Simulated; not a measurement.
# H₂S (triplet): the correlation ladder at distance H1–H2 along a hydrogen transfer = 0.936 Å, cc-pVDZ, part 2 of 2

Gaussian basis; cc-pVDZ, core rule «outside noble gas», up to 5 orbitals frozen. The steps go on from the part before.

## 13. CASSCF and MRCISD+Q, 8 electrons in 6 orbitals

Input file in.yaml:

```yaml
crystal:
  periodic: [false, false, false]
  atoms:
    - {symbol: H, position_ang: [0.000000, 0.000000, -1.109333]}
    - {symbol: H, position_ang: [0.000000, 0.000000, -0.173333]}
    - {symbol: S, position_ang: [0.000000, 0.000000, 1.282667]}
basis:
  gaussian: {orbitals: cc-pVDZ}
magnetization: {spin_polarized: false, initial_magnetization: 2}
correlation: {method: fic_mrcisd_q, electrons: outside_noble_gas, active_space: {window: {electrons: 8, orbitals: 6}, shells: [{species: H, l: s, shell: 1}, {species: S, l: s, shell: 3}, {species: S, l: p, shell: 3}]}}
```

Run with:

```console
$ dft run in.yaml --threads 1 --pin off --events-out ev --progress --plain --max-ram 4096MiB --backend cpu
```

The log of the run (excerpt; [...] marks lines left out):

```text
Functional definition: HF
  name "HF"
  cite "Fock, Z. Phys. 61, 126 (1930) doi:10.1007/BF01340294"
  parent pbe
[...]
477 factors; integrals over basis functions are off by at most 1.9e-7 eV
[...]
mean field -10845.37213388 eV, -398.5600746628 hartree, gradient 1.3e-6 eV, S^2 2.000000; 5 other end points of the search recorded, 0 dependent functions left out
reference -10845.37213388 eV, -398.5600746628 hartree; 10, 8 occupied and 18, 20 virtual orbitals, 477 factors
state -10846.16170088 eV, -398.5890907147 hartree
contracted CI cycle   1: correlation 0.00000000 eV, 0.0000000000 hartree, residual 1.47e1 eV
contracted CI cycle   2: correlation -3.34397891 eV, -0.1228889584 hartree, residual 2.60e0 eV
contracted CI cycle   3: correlation -3.45594437 eV, -0.1270036132 hartree, residual 4.76e-1 eV
contracted CI cycle   4: correlation -3.45966926 eV, -0.1271405003 hartree, residual 1.05e-1 eV
contracted CI cycle   5: correlation -3.45984727 eV, -0.1271470420 hartree, residual 2.08e-2 eV
contracted CI cycle   6: correlation -3.45985369 eV, -0.1271472781 hartree, residual 4.29e-3 eV
contracted CI cycle   7: correlation -3.45985396 eV, -0.1271472878 hartree, residual 9.67e-4 eV
state -10846.16170088 eV, -398.5890907147 hartree; corrected -10849.83015099 eV, -398.7239037697 hartree
Total energy: -10849.83015099 eV, -398.7239037697 hartree
Checks for a lower state left out: starts, orbital_swaps
```

It took 0.89 s on 1 thread of AMD EPYC 7R13, shared host.

From the report: 56 determinants; active occupations 2.00, 2.00, 1.97, 1.00, 1.00, 0.03.

## 14. CASSCF and MRCISD+Q(relaxed), 8 electrons in 6 orbitals

Input file in.yaml:

```yaml
crystal:
  periodic: [false, false, false]
  atoms:
    - {symbol: H, position_ang: [0.000000, 0.000000, -1.109333]}
    - {symbol: H, position_ang: [0.000000, 0.000000, -0.173333]}
    - {symbol: S, position_ang: [0.000000, 0.000000, 1.282667]}
basis:
  gaussian: {orbitals: cc-pVDZ}
magnetization: {spin_polarized: false, initial_magnetization: 2}
correlation: {method: fic_mrcisd_q_relaxed, electrons: outside_noble_gas, active_space: {window: {electrons: 8, orbitals: 6}, shells: [{species: H, l: s, shell: 1}, {species: S, l: s, shell: 3}, {species: S, l: p, shell: 3}]}}
```

Same command.

The log of the run (excerpt; [...] marks lines left out):

```text
Functional definition: HF
  name "HF"
  cite "Fock, Z. Phys. 61, 126 (1930) doi:10.1007/BF01340294"
  parent pbe
[...]
477 factors; integrals over basis functions are off by at most 1.9e-7 eV
[...]
mean field -10845.37213388 eV, -398.5600746628 hartree, gradient 1.3e-6 eV, S^2 2.000000; 5 other end points of the search recorded, 0 dependent functions left out
reference -10845.37213388 eV, -398.5600746628 hartree; 10, 8 occupied and 18, 20 virtual orbitals, 477 factors
state -10846.16170088 eV, -398.5890907147 hartree
contracted CI cycle   1: correlation 0.00000000 eV, 0.0000000000 hartree, residual 1.47e1 eV
contracted CI cycle   2: correlation -3.34397891 eV, -0.1228889584 hartree, residual 2.69e0 eV
contracted CI cycle   3: correlation -3.46225045 eV, -0.1272353571 hartree, residual 6.81e-1 eV
contracted CI cycle   4: correlation -3.47026605 eV, -0.1275299253 hartree, residual 2.00e-1 eV
contracted CI cycle   5: correlation -3.47096576 eV, -0.1275556390 hartree, residual 5.42e-2 eV
contracted CI cycle   6: correlation -3.47101283 eV, -0.1275573686 hartree, residual 1.79e-2 eV
contracted CI cycle   7: correlation -3.47101824 eV, -0.1275575676 hartree, residual 6.62e-3 eV
contracted CI cycle   8: correlation -3.47101895 eV, -0.1275575937 hartree, residual 2.18e-3 eV
contracted CI cycle   9: correlation -3.47101904 eV, -0.1275575971 hartree, residual 7.08e-4 eV
state -10846.16170088 eV, -398.5890907147 hartree; corrected -10849.84336343 eV, -398.7243893181 hartree
Total energy: -10849.84336343 eV, -398.7243893181 hartree
Checks for a lower state left out: starts, orbital_swaps
```

Wall time 1.9 s (1 thread of AMD EPYC 7R13, shared host).

From the report: 56 determinants; active occupations 2.00, 2.00, 1.97, 1.00, 1.00, 0.03.

## 15. CASSCF and NEVPT2, 8 electrons in 6 orbitals

Input file in.yaml:

```yaml
crystal:
  periodic: [false, false, false]
  atoms:
    - {symbol: H, position_ang: [0.000000, 0.000000, -1.109333]}
    - {symbol: H, position_ang: [0.000000, 0.000000, -0.173333]}
    - {symbol: S, position_ang: [0.000000, 0.000000, 1.282667]}
basis:
  gaussian: {orbitals: cc-pVDZ}
magnetization: {spin_polarized: false, initial_magnetization: 2}
correlation: {method: sc_nevpt2, electrons: outside_noble_gas, active_space: {window: {electrons: 8, orbitals: 6}, shells: [{species: H, l: s, shell: 1}, {species: S, l: s, shell: 3}, {species: S, l: p, shell: 3}]}}
```

The command is unchanged.

The log of the run:

```text
Functional definition: HF
  name "HF"
  cite "Fock, Z. Phys. 61, 126 (1930) doi:10.1007/BF01340294"
  parent pbe
  exchange = exact_x
  correlation = 0
477 factors; integrals over basis functions are off by at most 1.9e-7 eV
mean field evaluation 1: about -10845.0903 eV, gradient 6.8e0 eV
mean field evaluation 2: about -10845.1010 eV, gradient 6.7e0 eV
mean field evaluation 4: about -10845.3671 eV, gradient 5.9e-1 eV
mean field evaluation 8: about -10845.3721 eV, gradient 6.7e-3 eV
mean field evaluation 16: about -10845.3722 eV, gradient 3.6e-2 eV
mean field evaluation 32: about -10844.0776 eV, gradient 8.4e-1 eV
mean field -10845.37213388 eV, -398.5600746628 hartree, gradient 1.3e-6 eV, S^2 2.000000; 5 other end points of the search recorded, 0 dependent functions left out
reference -10845.37213388 eV, -398.5600746628 hartree; 10, 8 occupied and 18, 20 virtual orbitals, 477 factors
state -10846.16170088 eV, -398.5890907147 hartree
state -10846.16170088 eV, -398.5890907147 hartree; corrected -10848.97145146 eV, -398.6923471442 hartree
Total energy: -10848.97145146 eV, -398.6923471442 hartree
Checks for a lower state left out: starts, orbital_swaps
```

It took 0.52 s on 1 thread of AMD EPYC 7R13, shared host.

From the report: 56 determinants; active occupations 2.00, 2.00, 1.97, 1.00, 1.00, 0.03.

## 16. Natural occupations

Natural occupations of the CASSCF valence state about the gap (report; correlated orbitals 1 to 6): 2.000, 1.997, 1.967, 1.001, 1.000, 0.035. The count of effectively unpaired electrons, Σ n²(2 − n)², is 2.01; a single determinant of this spin has 2.

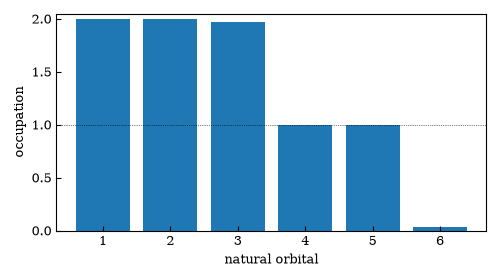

Natural occupations of the CASSCF valence state.

## 17. The ladder

The yardstick is UCCSDTQ, where the cluster series has nearly closed. Rows without a time come out of other runs: HF, MP2 and CCSD of CCSD(T), CCSDT of CCSDT(Q), CASSCF and MRCISD of the multireference runs. The times of RCCSD(T), UCCSD(T) include forces.

Differences are taken before rounding.

| method | energy from the lowest RHF (meV) | from UCCSDTQ (meV) | time |
| --- | --- | --- | --- |
| RHF | 0.0 | +4448.3 |  |
| UHF | -333.4 | +4114.9 |  |
| RMP2 | -3704.8 | +743.5 |  |
| UMP2 | -3652.8 | +795.6 |  |
| CISD | -4176.4 | +271.9 | 0.76 s |
| RCCSD | -4349.4 | +98.9 |  |
| UCCSD | -4355.3 | +93.0 |  |
| RCCSD(T) | -4428.9 | +19.5 | 1.1 s |
| UCCSD(T) | -4428.4 | +19.9 | 1 s |
| BCCD(T) | -4428.6 | +19.8 | 1 s |
| RCCSDT | -4442.3 | +6.0 |  |
| UCCSDT | -4442.8 | +5.6 |  |
| RCCSDT(Q) | -4447.5 | +0.8 | 5.5 s |
| UCCSDT(Q) | -4447.7 | +0.6 | 4.4 s |
| RCCSDTQ | -4448.1 | +0.2 | 19 s (GPU) |
| UCCSDTQ | -4448.3 | 0 | 15 s (GPU) |
| CASSCF pair | -712.1 | +3736.2 |  |
| NEVPT2 pair | -3773.3 | +675.0 | 1.2 s |
| CASSCF valence | -789.6 | +3658.7 |  |
| NEVPT2 valence | -3599.3 | +849.0 | 0.52 s |
| MRCISD valence | -4249.4 | +198.9 |  |
| MRCISD+Q valence | -4458.0 | -9.7 | 0.89 s |
| MRCISD+Q(relaxed) valence | -4471.2 | -22.9 | 1.9 s |

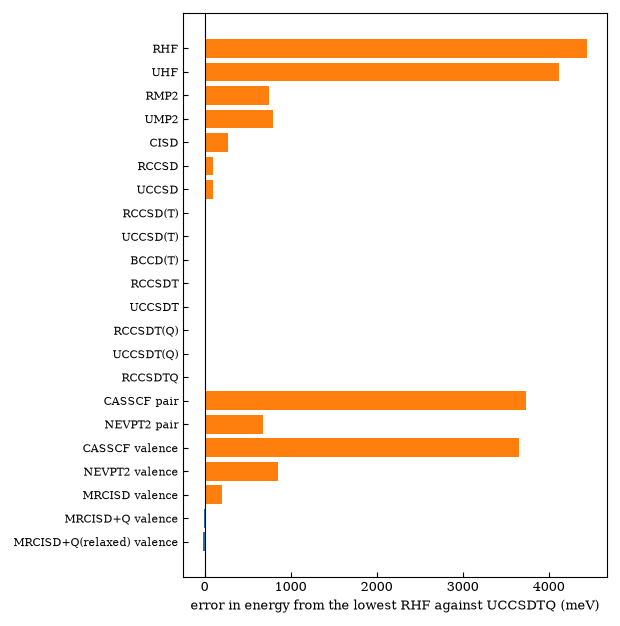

How far each level lands from UCCSDTQ.

Some runs used a GPU and others CPU threads alone; cost is compared among the CPU runs only.

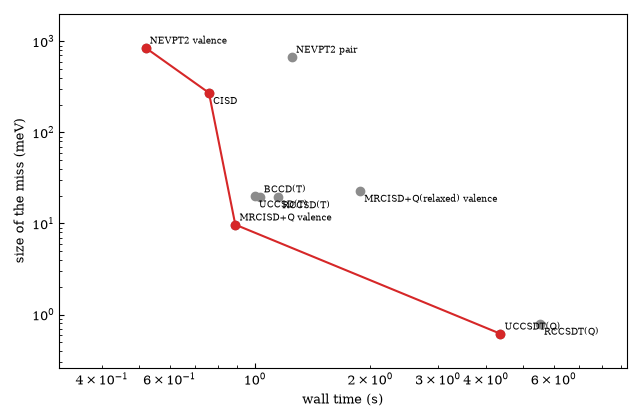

Accuracy for the time spent; red marks the levels that beat every quicker one drawn. Times are from a shared host.

Not comparable, so not listed: CASSCF and MRCISD+Q, 4 electrons in 4 orbitals (they don't share determinant, frozen orbitals or solution with the rows shown, or repeat one).

## 18. Summary of results

The summary covers parts 1 to 2.

```
                         quantity                                                                                                                    value
     UCCSDTQ below the RHF energy                                                                                                               -4.4483 eV
                RMP2 from UCCSDTQ                                                                                                               +743.5 meV
                UMP2 from UCCSDTQ                                                                                                               +795.6 meV
               RCCSD from UCCSDTQ                                                                                                                +98.9 meV
            RCCSD(T) from UCCSDTQ                                                                                                                +19.5 meV
            UCCSD(T) from UCCSDTQ                                                                                                                +19.9 meV
           RCCSDT(Q) from UCCSDTQ                                                                                                                 +0.8 meV
           UCCSDT(Q) from UCCSDTQ                                                                                                                 +0.6 meV
         NEVPT2 pair from UCCSDTQ                                                                                                               +675.0 meV
      NEVPT2 valence from UCCSDTQ                                                                                                               +849.0 meV
    MRCISD+Q valence from UCCSDTQ                                                                                                                 -9.7 meV
levels within 1 kcal/mol (43 meV)  RCCSD(T), UCCSD(T), BCCD(T), RCCSDT, UCCSDT, RCCSDT(Q), UCCSDT(Q), RCCSDTQ, MRCISD+Q valence, MRCISD+Q(relaxed) valence
                    T1 diagnostic                                                                                                                    0.023
   effectively unpaired electrons                                                                                                                     2.01
```

**Reading.** RCCSD(T) misses by +19.5 meV, 0.4 % of the correlation energy. One determinant dominates. Of the multireference levels listed MRCISD+Q valence comes nearest in total energy (-9.7 meV), which doesn't show that its space is the better one. These misses are within one basis, not against nature; the frozen cores of restricted and unrestricted runs differ, which can shift their rows.

UCCSDT(Q) reaches 0.6 meV from the reference in 4.4 s; the quickest level in the cost chart, NEVPT2 valence, takes 0.52 s and misses by 849.0 meV.
